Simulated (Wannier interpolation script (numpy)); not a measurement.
# How InP turns charge current into spin current

InP in the cubic space group F4̄3m, with a = 5.861 Å. PBE with spin–orbit coupling in Quantum ESPRESSO, Wannier interpolation from 4 × 4 × 4 to 92 × 92 × 92 k-points, with Fermi occupations at 300 K. The component σ^z_xy gives the flow along x of spin along z when the field points along y; the unit is (ħ/e) S/cm, and numbers given in ħ/2e are twice as large. In this cubic crystal one number holds for every such set of perpendicular axes, up to the sign. The zero of the axis lies in the band gap.

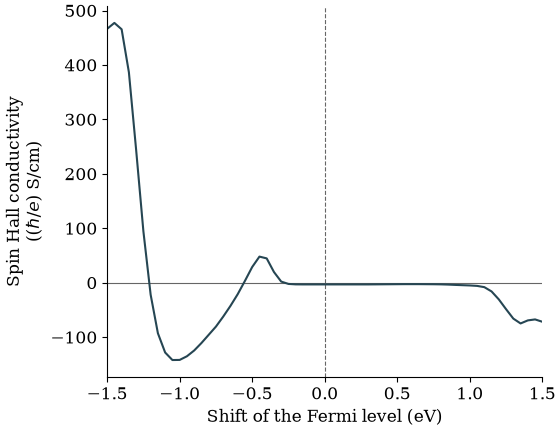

Inside the gap, at zero, the spin Hall conductivity is −3 (ħ/e) S/cm: a filled set of bands can carry spin current without charge current. The curve crosses zero at about −1.20, −0.55 and −0.30 eV. The curve lies farthest from zero at −1.45 eV, with 477 (ħ/e) S/cm. The unnamed code, with its own potentials, gives −2 (ħ/e) S/cm for the same cell, so the digits say more than the method can. Small kinks in the curve can come from the finite mesh. The bands are held fixed while the Fermi level moves. The sum holds the intrinsic contribution only, without scattering.

Values given without a source come from calculations.

Measured cost of this study's runs, whether or not they are used above (PBE, spin-orbit, InP, 2 atoms, cutoff 816.3 eV), on shared hosts:

| program | run | k-mesh | hardware | wall time |
| --- | --- | --- | --- | --- |
| Quantum ESPRESSO's pw.x | SCF | 6×6×6 | 2 MPI ranks of Arm Neoverse V1 | 25 s |
| Quantum ESPRESSO's pw.x | states at fixed density | 4×4×4 | 2 MPI ranks of Arm Neoverse V1 | 2.3 min |
| Wannier interpolation script | sums over meshes up to 92×92×92 | 4×4×4 | 2 threads of Arm Neoverse V1 | 18 s |

Each time is that of one step. Some steps read the files of earlier runs, which need not all be listed here.
